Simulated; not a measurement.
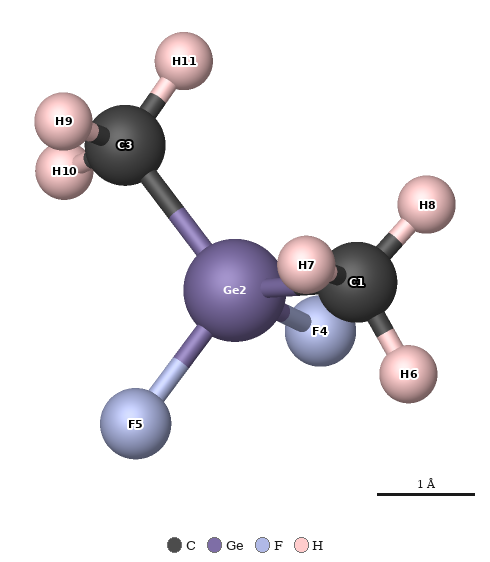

The input geometry (ball-and-stick view, seen at a tilt; atoms are numbered from 1 in the order of the input). Sticks mark near contacts. Bond lengths as drawn: C–Ge 1.93 Å, C–H 1.09 Å and F–Ge 1.74 Å.

## Molecular dynamics of C2H6F2Ge (part 1 of 2)

The run: molecular dynamics of C2H6F2Ge, SMILES [CH3][Ge]([CH3])([F])[F]. Method and program: RKS PBE-d4/def2-SVP.

The geometry comes from this level: PBE0-D4/def2-TZVP. Figures and captions count atoms from 1; the log counts them from 0 in places.

**The program's output**
```
Functional definition: PBE
  name "PBE"
  cite "Perdew, Burke & Ernzerhof, Phys. Rev. Lett. 77, 3865 (1996) doi:10.1103/PhysRevLett.77.3865"
  parent pbe
  parameter kappa = 0.804
  parameter beta = 0.06672455060314922
  exchange = pbe_x(kappa = kappa, mu = beta*pi^2/3)
  correlation = pbe_c(beta = beta)
1311 factors; their error is unknown
mean field evaluation 1: about -64082.2314 eV, gradient 8.4e1 eV
mean field evaluation 2: about -64063.8450 eV, gradient 1.3e2 eV
mean field evaluation 4: about -64096.6572 eV, gradient 7.7e0 eV
mean field evaluation 8: about -64096.7776 eV, gradient 1.8e-1 eV
mean field evaluation 16: about -64096.7065 eV, gradient 1.6e-4 eV
mean field -64096.70649926 eV, -2355.5105175398 hartree, gradient 3.8e-5 eV, S^2 0.000000; 0 other end points of the search recorded, 0 dependent functions left out
the calculation of the forces begins
reference -64096.70653528 eV, -2355.5105188635 hartree; 34, 34 occupied and 84, 84 virtual orbitals, 1311 factors
md step     0: t =     0.00 fs  T =  1500.0 K  F+E_penalty+E_count = -64096.90533652 eV  E_kin = 1.745010 eV  conserved = -64095.16032654 eV  (28 SCF iters)
these checks for a lower state are left out or cut short: starts, cluster_reference, orbital_swaps, neighbouring_geometries, increment
1311 factors; their error is unknown
mean field -64096.69555058 eV, -2355.5101151832 hartree, gradient 1.7e-5 eV, S^2 0.000000; 0 other end points of the search recorded, 0 dependent functions left out
the calculation of the forces begins
reference -64096.69558656 eV, -2355.5101165055 hartree; 34, 34 occupied and 84, 84 virtual orbitals, 1311 factors
md step     1: t =     0.50 fs  T =  1491.1 K  F+E_penalty+E_count = -64096.89453422 eV  E_kin = 1.734704 eV  conserved = -64095.15982986 eV  (29 SCF iters, 3 dispersion substeps)
[... from here on the SCF iterations and repeated set-up lines of each step are left out, up to the last step ...]
md step     2: t =     1.00 fs  T =  1424.3 K  F+E_penalty+E_count = -64096.81491946 eV  E_kin = 1.656894 eV  conserved = -64095.15802658 eV  (30 SCF iters, 3 dispersion substeps)
md step     3: t =     1.50 fs  T =  1321.9 K  F+E_penalty+E_count = -64096.69352106 eV  E_kin = 1.537767 eV  conserved = -64095.15576013 eV  (30 SCF iters, 3 dispersion substeps)
md step     4: t =     2.00 fs  T =  1213.1 K  F+E_penalty+E_count = -64096.56510332 eV  E_kin = 1.411213 eV  conserved = -64095.15391038 eV  (30 SCF iters, 3 dispersion substeps)
md step     5: t =     2.50 fs  T =  1122.3 K  F+E_penalty+E_count = -64096.45857496 eV  E_kin = 1.305613 eV  conserved = -64095.15300636 eV  (29 SCF iters, 3 dispersion substeps)
md step     6: t =     3.00 fs  T =  1062.3 K  F+E_penalty+E_count = -64096.38869399 eV  E_kin = 1.235782 eV  conserved = -64095.15299613 eV  (30 SCF iters, 3 dispersion substeps)
md step     7: t =     3.50 fs  T =  1034.1 K  F+E_penalty+E_count = -64096.35636100 eV  E_kin = 1.203056 eV  conserved = -64095.15344537 eV  (29 SCF iters, 3 dispersion substeps)
md step     8: t =     4.00 fs  T =  1032.4 K  F+E_penalty+E_count = -64096.35473290 eV  E_kin = 1.200977 eV  conserved = -64095.15396922 eV  (29 SCF iters, 3 dispersion substeps)
md step     9: t =     4.50 fs  T =  1049.5 K  F+E_penalty+E_count = -64096.37504243 eV  E_kin = 1.220884 eV  conserved = -64095.15446464 eV  (29 SCF iters, 3 dispersion substeps)
md step    10: t =     5.00 fs  T =  1077.9 K  F+E_penalty+E_count = -64096.40853844 eV  E_kin = 1.253920 eV  conserved = -64095.15503783 eV  (29 SCF iters, 3 dispersion substeps)
md step    11: t =     5.50 fs  T =  1109.0 K  F+E_penalty+E_count = -64096.44535099 eV  E_kin = 1.290104 eV  conserved = -64095.15580090 eV  (29 SCF iters, 3 dispersion substeps)
md step    12: t =     6.00 fs  T =  1132.2 K  F+E_penalty+E_count = -64096.47318792 eV  E_kin = 1.317191 eV  conserved = -64095.15670570 eV  (29 SCF iters, 3 dispersion substeps)
md step    13: t =     6.50 fs  T =  1136.2 K  F+E_penalty+E_count = -64096.47835489 eV  E_kin = 1.321763 eV  conserved = -64095.15747420 eV  (29 SCF iters, 3 dispersion substeps)
md step    14: t =     7.00 fs  T =  1111.9 K  F+E_penalty+E_count = -64096.45010410 eV  E_kin = 1.293518 eV  conserved = -64095.15765550 eV  (29 SCF iters, 3 dispersion substeps)
md step    15: t =     7.50 fs  T =  1058.8 K  F+E_penalty+E_count = -64096.38728702 eV  E_kin = 1.231694 eV  conserved = -64095.15685963 eV  (29 SCF iters, 3 dispersion substeps)
md step    16: t =     8.00 fs  T =   988.6 K  F+E_penalty+E_count = -64096.30368210 eV  E_kin = 1.150024 eV  conserved = -64095.15512862 eV  (29 SCF iters, 3 dispersion substeps)
md step    17: t =     8.50 fs  T =   924.2 K  F+E_penalty+E_count = -64096.22661910 eV  E_kin = 1.075121 eV  conserved = -64095.15317862 eV  (29 SCF iters, 3 dispersion substeps)
md step    18: t =     9.00 fs  T =   890.2 K  F+E_penalty+E_count = -64096.18586374 eV  E_kin = 1.035649 eV  conserved = -64095.15211430 eV  (29 SCF iters, 3 dispersion substeps)
md step    19: t =     9.50 fs  T =   899.8 K  F+E_penalty+E_count = -64096.19732384 eV  E_kin = 1.046806 eV  conserved = -64095.15265486 eV  (28 SCF iters, 3 dispersion substeps)
md step    20: t =    10.00 fs  T =   946.0 K  F+E_penalty+E_count = -64096.25267885 eV  E_kin = 1.100520 eV  conserved = -64095.15456147 eV  (28 SCF iters, 3 dispersion substeps)
md step    21: t =    10.50 fs  T =  1004.8 K  F+E_penalty+E_count = -64096.32300056 eV  E_kin = 1.168886 eV  conserved = -64095.15681996 eV  (28 SCF iters, 3 dispersion substeps)
md step    22: t =    11.00 fs  T =  1047.4 K  F+E_penalty+E_count = -64096.37381080 eV  E_kin = 1.218528 eV  conserved = -64095.15832573 eV  (29 SCF iters, 3 dispersion substeps)
md step    23: t =    11.50 fs  T =  1054.4 K  F+E_penalty+E_count = -64096.38172668 eV  E_kin = 1.226674 eV  conserved = -64095.15846117 eV  (29 SCF iters, 3 dispersion substeps)
md step    24: t =    12.00 fs  T =  1023.3 K  F+E_penalty+E_count = -64096.34394469 eV  E_kin = 1.190407 eV  conserved = -64095.15732447 eV  (29 SCF iters, 3 dispersion substeps)
md step    25: t =    12.50 fs  T =   967.4 K  F+E_penalty+E_count = -64096.27688264 eV  E_kin = 1.125417 eV  conserved = -64095.15563420 eV  (29 SCF iters, 3 dispersion substeps)
md step    26: t =    13.00 fs  T =   907.5 K  F+E_penalty+E_count = -64096.20550885 eV  E_kin = 1.055766 eV  conserved = -64095.15429069 eV  (30 SCF iters, 3 dispersion substeps)
md step    27: t =    13.50 fs  T =   860.6 K  F+E_penalty+E_count = -64096.15002718 eV  E_kin = 1.001184 eV  conserved = -64095.15376966 eV  (30 SCF iters, 3 dispersion substeps)
md step    28: t =    14.00 fs  T =   833.9 K  F+E_penalty+E_count = -64096.11863396 eV  E_kin = 0.970057 eV  conserved = -64095.15388652 eV  (30 SCF iters, 3 dispersion substeps)
md step    29: t =    14.50 fs  T =   826.3 K  F+E_penalty+E_count = -64096.10974645 eV  E_kin = 0.961296 eV  conserved = -64095.15415738 eV  (29 SCF iters, 3 dispersion substeps)
these checks for a lower state are left out or cut short: starts, cluster_reference, orbital_swaps, neighbouring_geometries, increment
1311 factors; their error is unknown
mean field -64095.91677181 eV, -2355.4814955912 hartree, gradient 2.1e-5 eV, S^2 0.000000; 0 other end points of the search recorded, 0 dependent functions left out
the calculation of the forces begins
reference -64095.91680675 eV, -2355.4814968751 hartree; 34, 34 occupied and 84, 84 virtual orbitals, 1311 factors
1311 factors; their error is unknown
mean field evaluation 256: about -64095.9930 eV, gradient 2.1e-1 eV
mean field -64095.91677181 eV, -2355.4814955912 hartree, gradient 2.1e-5 eV, S^2 0.000000; 1 other end points of the search recorded, 0 dependent functions left out
the calculation of the forces begins
reference -64095.91680675 eV, -2355.4814968751 hartree; 34, 34 occupied and 84, 84 virtual orbitals, 1311 factors
md step    30: t =    15.00 fs  T =   834.4 K  F+E_penalty+E_count = -64096.11883437 eV  E_kin = 0.970672 eV  conserved = -64095.15428933 eV  (28 SCF iters, 3 dispersion substeps)
```

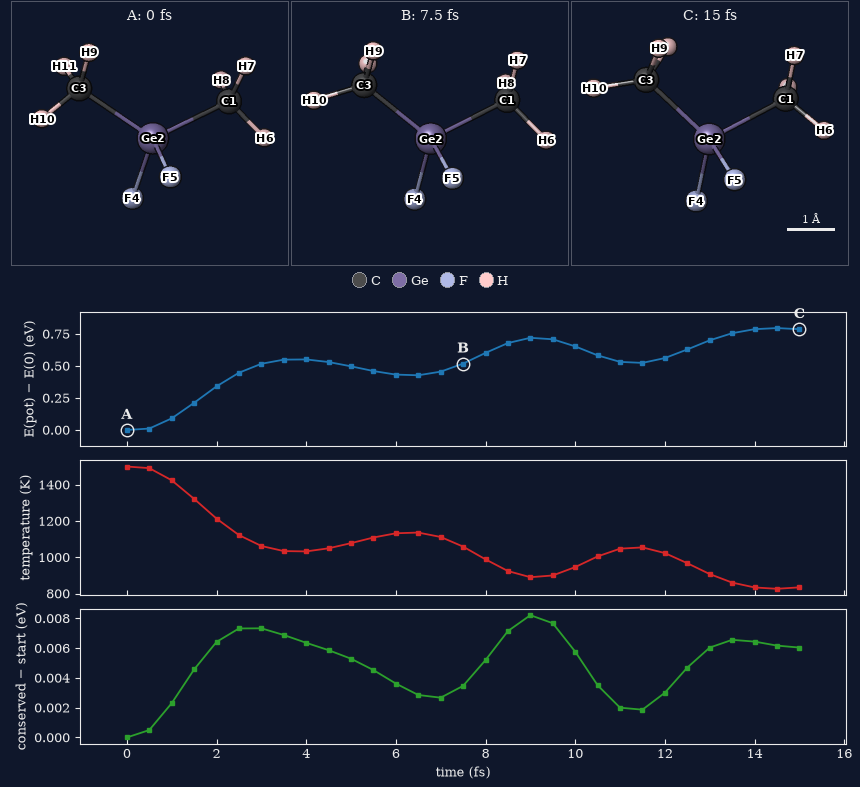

Frames of the molecular dynamics (ball-and-stick, seen at a tilt) above the curves, on which the letters mark them. The trajectory kept here has 31 frames over 15 fs. The temperature starts at 1500 K, ranges from 826 to 1500 K and averages 942 K over the second half. The potential energy ends 0.787 eV above its first value. The conserved quantity stays within 0.0082 eV. After an unweighted best fit of the last frame on the first, the root-mean-square displacement is 0.39 Å, and H11 has moved furthest (0.75 Å).

```
Total energy: -64096.11886930 eV, -2355.4889225371 hartree
Atom 0 at    -1.482159     0.368835     0.559013 Å, force    -1.123486    -1.414688     0.076432 eV/Å
Atom 1 at     0.213906     0.417147    -0.398201 Å, force    -0.695292     2.455240     0.692227 eV/Å
Atom 2 at     1.272385    -1.053328     0.059224 Å, force    -0.917653    -3.108604     1.247049 eV/Å
Atom 3 at    -0.187040     0.706316    -2.062020 Å, force     0.158433    -0.221190    -0.658925 eV/Å
Atom 4 at     0.891497     2.018813     0.080818 Å, force    -0.112743    -0.933425    -0.259637 eV/Å
Atom 5 at    -1.851636     1.397247     0.589929 Å, force    -0.299798     0.442012    -0.147765 eV/Å
Atom 6 at    -1.284760     0.101724     1.643922 Å, force    -0.236060    -0.111467    -0.767197 eV/Å
Atom 7 at    -2.323315    -0.331726     0.080890 Å, force     1.675315     1.220149     0.932990 eV/Å
Atom 8 at     1.615876    -0.972528     1.159907 Å, force     0.071685     0.112023    -1.470582 eV/Å
Atom 9 at     1.992301    -1.599471    -0.656103 Å, force    -0.812053     0.830929     0.973202 eV/Å
Atom 10 at     0.267411    -1.736605     0.243127 Å, force     2.291650     0.729021    -0.617794 eV/Å
Dipole moment:    -0.056619    -0.675388     0.364597 e Å
```

**Trajectory as extended XYZ (Å, eV, eV/Å), 31 frames, from step=0 to step=30**
```
11
Properties=species:S:1:pos:R:3:forces:R:3 step=0 time_fs=0.0 energy=-64096.90534 temperature=1500.0
C    -1.5583    0.4650    0.5279    0.2585  -0.0498  -0.1041
Ge    0.1558    0.4414   -0.3503   -0.1093  -0.3255   0.2567
C     1.3885   -1.0169   -0.0972   -0.2125   0.1871  -0.0041
F    -0.1246    0.6035   -2.0564   -0.1096   0.0554  -0.6479
F     0.9832    1.9090    0.0707    0.3145   0.5552   0.1664
H    -2.0882    1.3750    0.2461   -0.2749   0.4717  -0.1460
H    -1.4274    0.4487    1.6105    0.0601  -0.0102   0.5588
H    -2.1488   -0.4004    0.2252   -0.3091  -0.4449  -0.1502
H     1.6601   -1.1023    0.9555    0.1429  -0.0510   0.5413
H     2.2874   -0.8267   -0.6836    0.4662   0.0985  -0.3040
H     0.9376   -1.9532   -0.4280   -0.2270  -0.4865  -0.1669
11
Properties=species:S:1:pos:R:3:forces:R:3 step=1 time_fs=0.5 energy=-64096.89453 temperature=1491.1
C    -1.5557    0.4650    0.5282    0.2315  -1.4431   0.0912
Ge    0.1579    0.4399   -0.3522   -0.1184  -0.1424   0.3368
C     1.3838   -1.0118   -0.0908   -0.2952  -0.7147   0.0117
F    -0.1265    0.6070   -2.0546   -0.1121   0.0494  -0.7218
F     0.9801    1.9127    0.0710    0.2791   0.5129   0.1504
H    -2.0682    1.3623    0.2568   -0.6839   1.1526  -0.3210
H    -1.4180    0.4311    1.6166    0.0169   0.0136   0.3203
H    -2.1683   -0.4169    0.2187    0.1829   0.2554   0.0733
H     1.6625   -1.0982    0.9742    0.0114  -0.0439   0.0779
H     2.2876   -0.8669   -0.6917    0.3194   0.1275  -0.2002
H     0.8945   -1.9596   -0.4276    0.1684   0.2327   0.1814
11
Properties=species:S:1:pos:R:3:forces:R:3 step=2 time_fs=1.0 energy=-64096.81492 temperature=1424.3
C    -1.5530    0.4647    0.5285    0.2529  -2.6791   0.3312
Ge    0.1599    0.4384   -0.3541   -0.1323   0.0426   0.4092
C     1.3792   -1.0068   -0.0845   -0.2716  -1.4770   0.0025
F    -0.1284    0.6104   -2.0529   -0.1139   0.0437  -0.7923
F     0.9771    1.9165    0.0714    0.2434   0.4666   0.1340
H    -2.0499    1.3525    0.2666   -1.0585   1.7916  -0.4741
H    -1.4085    0.4135    1.6234   -0.0328   0.0459   0.0580
H    -2.1875   -0.4327    0.2123    0.5981   0.8315   0.2552
H     1.6648   -1.0943    0.9931   -0.1156  -0.0363  -0.3553
H     2.2885   -0.9068   -0.7004    0.0970   0.1567  -0.0414
H     0.8517   -1.9654   -0.4267    0.5333   0.8140   0.4731
11
Properties=species:S:1:pos:R:3:forces:R:3 step=3 time_fs=1.5 energy=-64096.69352 temperature=1321.9
C    -1.5503    0.4638    0.5289    0.2641  -3.6293   0.5589
Ge    0.1620    0.4369   -0.3561   -0.1506   0.2288   0.4750
C     1.3744   -1.0021   -0.0781   -0.1585  -2.0978  -0.0362
F    -0.1304    0.6139   -2.0513   -0.1151   0.0381  -0.8589
F     0.9741    1.9203    0.0718    0.2078   0.4165   0.1172
H    -2.0341    1.3469    0.2754   -1.3329   2.2719  -0.5723
H    -1.3991    0.3960    1.6304   -0.0847   0.0860  -0.2007
H    -2.2052   -0.4466    0.2065    0.9249   1.2718   0.3914
H     1.6669   -1.0904    1.0111   -0.2300  -0.0295  -0.7300
H     2.2897   -0.9463   -0.7091   -0.1706   0.1984   0.1534
H     0.8102   -1.9694   -0.4246    0.8456   1.2453   0.7023
11
Properties=species:S:1:pos:R:3:forces:R:3 step=4 time_fs=2.0 energy=-64096.56510 temperature=1213.1
C    -1.5476    0.4622    0.5294    0.2013  -4.1897   0.7203
Ge    0.1640    0.4355   -0.3580   -0.1720   0.4158   0.5350
C     1.3697   -0.9979   -0.0717    0.0111  -2.5936  -0.1033
F    -0.1323    0.6174   -2.0498   -0.1157   0.0324  -0.9214
F     0.9711    1.9241    0.0722    0.1723   0.3627   0.1001
H    -2.0214    1.3467    0.2828   -1.4502   2.4834  -0.5884
H    -1.3900    0.3787    1.6370   -0.1348   0.1315  -0.4326
H    -2.2206   -0.4574    0.2017    1.1659   1.5846   0.4853
H     1.6684   -1.0867    1.0273   -0.3263  -0.0245  -1.0300
H     2.2905   -0.9853   -0.7174   -0.4501   0.2589   0.3619
H     0.7707   -1.9703   -0.4209    1.0984   1.5386   0.8729
11
Properties=species:S:1:pos:R:3:forces:R:3 step=5 time_fs=2.5 energy=-64096.45857 temperature=1122.3
C    -1.5448    0.4598    0.5301    0.0293  -4.3143   0.7844
Ge    0.1661    0.4340   -0.3599   -0.1953   0.6034   0.5901
C     1.3649   -0.9941   -0.0654    0.2015  -2.9840  -0.1934
F    -0.1343    0.6209   -2.0485   -0.1158   0.0264  -0.9795
F     0.9682    1.9281    0.0726    0.1373   0.3057   0.0827
H    -2.0123    1.3525    0.2887   -1.3866   2.3682  -0.5137
H    -1.3811    0.3617    1.6424   -0.1796   0.1791  -0.6209
H    -2.2333   -0.4644    0.1980    1.3296   1.7844   0.5423
H     1.6692   -1.0830    1.0411   -0.4015  -0.0219  -1.2479
H     2.2901   -1.0237   -0.7249   -0.7119   0.3385   0.5631
H     0.7339   -1.9675   -0.4151    1.2930   1.7144   0.9929
11
Properties=species:S:1:pos:R:3:forces:R:3 step=6 time_fs=3.0 energy=-64096.38869 temperature=1062.3
C    -1.5420    0.4564    0.5309   -0.2403  -4.0370   0.7506
Ge    0.1681    0.4326   -0.3618   -0.2191   0.7911   0.6415
C     1.3602   -0.9910   -0.0591    0.3829  -3.2838  -0.3010
F    -0.1363    0.6243   -2.0472   -0.1156   0.0201  -1.0330
F     0.9652    1.9320    0.0730    0.1029   0.2460   0.0650
H    -2.0065    1.3640    0.2935   -1.1638   1.9491  -0.3633
H    -1.3727    0.3452    1.6464   -0.2166   0.2257  -0.7553
H    -2.2428   -0.4671    0.1956    1.4239   1.8852   0.5669
H     1.6690   -1.0793    1.0519   -0.4539  -0.0219  -1.3818
H     2.2881   -1.0613   -0.7311   -0.9342   0.4326   0.7403
H     0.7002   -1.9607   -0.4069    1.4338   1.7928   1.0702
11
Properties=species:S:1:pos:R:3:forces:R:3 step=7 time_fs=3.5 energy=-64096.35636 temperature=1034.1
C    -1.5392    0.4523    0.5318   -0.5571  -3.4572   0.6427
Ge    0.1701    0.4312   -0.3636   -0.2422   0.9782   0.6897
C     1.3556   -0.9885   -0.0529    0.5345  -3.5009  -0.4218
F    -0.1383    0.6278   -2.0461   -0.1150   0.0133  -1.0817
F     0.9623    1.9360    0.0734    0.0693   0.1842   0.0470
H    -2.0034    1.3801    0.2973   -0.8374   1.3183  -0.1691
H    -1.3648    0.3292    1.6486   -0.2439   0.2683  -0.8310
H    -2.2490   -0.4654    0.1946    1.4531   1.8966   0.5619
H     1.6677   -1.0757    1.0594   -0.4825  -0.0244  -1.4317
H     2.2839   -1.0979   -0.7354   -1.1035   0.5345   0.8822
H     0.6698   -1.9495   -0.3961    1.5247   1.7891   1.1117
11
Properties=species:S:1:pos:R:3:forces:R:3 step=8 time_fs=4.0 energy=-64096.35473 temperature=1032.4
C    -1.5365    0.4475    0.5329   -0.8555  -2.6961   0.4940
Ge    0.1722    0.4298   -0.3654   -0.2637   1.1640   0.7357
C     1.3510   -0.9868   -0.0467    0.6451  -3.6367  -0.5533
F    -0.1403    0.6313   -2.0451   -0.1141   0.0059  -1.1254
F     0.9594    1.9400    0.0739    0.0367   0.1209   0.0290
H    -2.0024    1.3994    0.3008   -0.4727   0.5955   0.0339
H    -1.3574    0.3138    1.6488   -0.2605   0.3047  -0.8467
H    -2.2516   -0.4590    0.1949    1.4170   1.8221   0.5274
H     1.6652   -1.0721    1.0634   -0.4864  -0.0293  -1.3983
H     2.2770   -1.1332   -0.7377   -1.2129   0.6365   0.9819
H     0.6432   -1.9341   -0.3827    1.5670   1.7124   1.1218
11
Properties=species:S:1:pos:R:3:forces:R:3 step=9 time_fs=4.5 energy=-64096.37504 temperature=1049.5
C    -1.5341    0.4422    0.5341   -1.0767  -1.8544   0.3350
Ge    0.1742    0.4285   -0.3672   -0.2826   1.3473   0.7799
C     1.3466   -0.9857   -0.0407    0.7121  -3.6868  -0.6943
F    -0.1423    0.6348   -2.0443   -0.1129  -0.0022  -1.1639
F     0.9565    1.9440    0.0743    0.0054   0.0564   0.0110
H    -2.0025    1.4201    0.3043   -0.1233  -0.1140   0.2184
H    -1.3507    0.2992    1.6470   -0.2658   0.3331  -0.8036
H    -2.2508   -0.4484    0.1965    1.3101   1.6595   0.4606
H     1.6616   -1.0687    1.0642   -0.4646  -0.0359  -1.2815
H     2.2672   -1.1670   -0.7376   -1.2595   0.7313   1.0355
H     0.6203   -1.9146   -0.3666    1.5577   1.5657   1.1029
11
Properties=species:S:1:pos:R:3:forces:R:3 step=10 time_fs=5.0 energy=-64096.40854 temperature=1077.9
C    -1.5318    0.4364    0.5353   -1.1782  -0.9925   0.1884
Ge    0.1762    0.4272   -0.3690   -0.2983   1.5266   0.8225
C     1.3424   -0.9854   -0.0348    0.7398  -3.6424  -0.8427
F    -0.1444    0.6383   -2.0436   -0.1113  -0.0109  -1.1970
F     0.9535    1.9480    0.0748   -0.0247  -0.0085  -0.0070
H    -2.0028    1.4405    0.3084    0.1786  -0.7408   0.3693
H    -1.3447    0.2854    1.6433   -0.2593   0.3518  -0.7046
H    -2.2469   -0.4337    0.1992    1.1226   1.4016   0.3569
H     1.6569   -1.0653    1.0618   -0.4161  -0.0434  -1.0816
H     2.2543   -1.1990   -0.7351   -1.2427   0.8118   1.0405
H     0.6011   -1.8913   -0.3479    1.4896   1.3466   1.0553
```

Run time: the run behind this (11 atoms in its input) took 24 s of wall time on 4 threads of Intel Xeon Platinum 8488C. The command was `dft run in.yaml --threads 4 --pin off --events-out ev --progress --plain --max-ram 10444MiB`. The host was shared with other jobs. The program was a development build.
